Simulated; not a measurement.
# ⁶⁷Zn MAS NMR of ZnF₂ at two fields

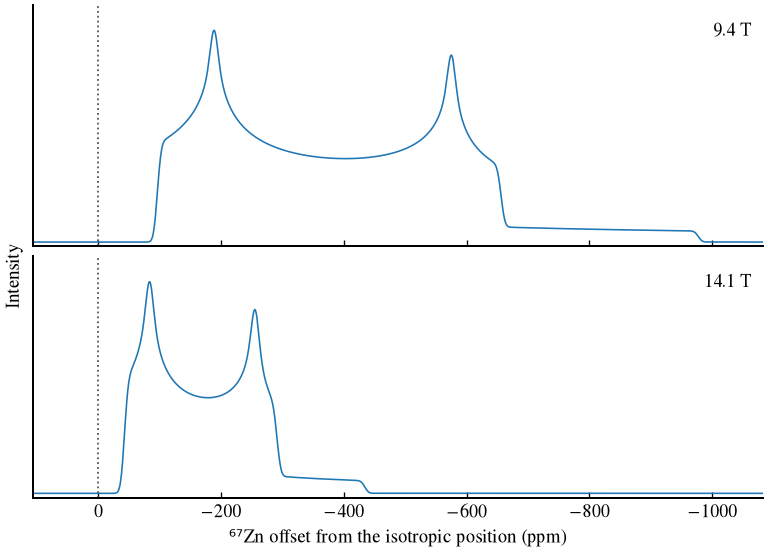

ZnF₂ (space group P4₂/mnm, No. 136). The field gradients at the nuclei come from a PBE calculation by the program. ⁶⁷Zn has spin 5/2. Drawn is its central transition under fast spinning, to second order in the quadrupolar coupling, with 12 ppm of broadening; dotted lines mark the isotropic shift.

| site | neighbours | atoms in the computed cell | C_Q (MHz) | η |
| --- | --- | --- | --- | --- |
| Zn | six F at 2.01 to 2.05 Å | 2 | 6.39 | 0.17 |

One site gives one such line: its steps and horns come from crystallites in all orientations, not from several sites. The second-order effect pulls the line to the right of its isotropic position, the centre of gravity of Zn by 392.7 ppm at 9.4 T and by 174.5 ppm at 14.1 T. In ppm it falls with the square of the field, so the line also narrows by the same factor, 2.2.

Cost of the run (SCF and fields at the nuclei, PBE, ZnF2, 6 atoms, k-mesh 4×4×6, cutoff 420 eV): 0.81 s of wall time on 4 threads of Intel Xeon Platinum 8488C (Sapphire Rapids), shared host.
